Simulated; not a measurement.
# Ba on the Sc site in ScF₃: how the atoms around it move

Ba on the Sc site in ScF₃, a crystal with space group R3̄c: charge state −1, in a supercell of 64 atoms. The atoms were relaxed with PBEsol.

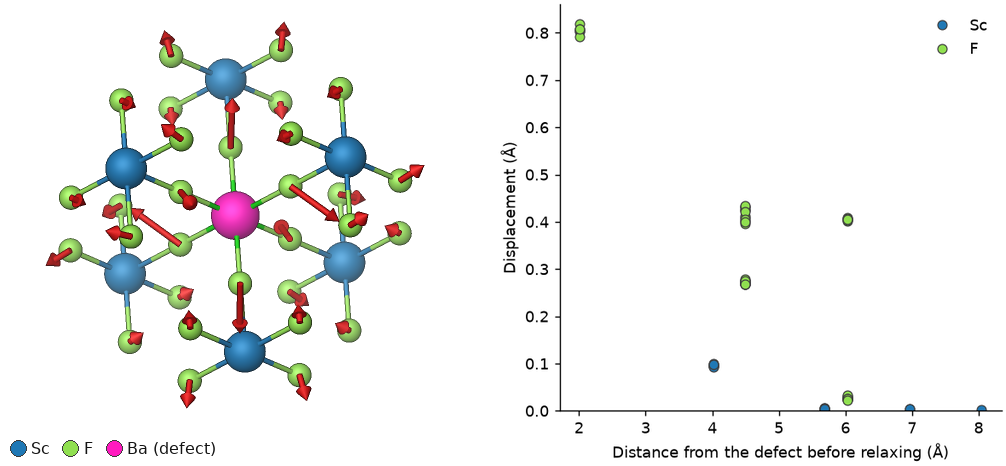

Left: the surroundings of the defect before relaxing, with arrows 2 times as long as the displacements. Right: how far each other atom moves.

The nearest neighbours of the Ba atom are six F. Their distance from it grows from 2.01 to 2.46 Å on average. Most of their motion is sideways. The largest displacement of another atom is 0.82 Å; beyond 5.7 Å, half the shortest distance between a defect and its periodic image, no atom moves by more than 0.41 Å.

Cost of the run (relaxation of atoms, PBEsol, BaSc15F48, 64 atoms, charge -1, k-mesh 1×1×1, cutoff 420 eV): 84 s of wall time on 4 threads of Arm Neoverse V2, shared host.
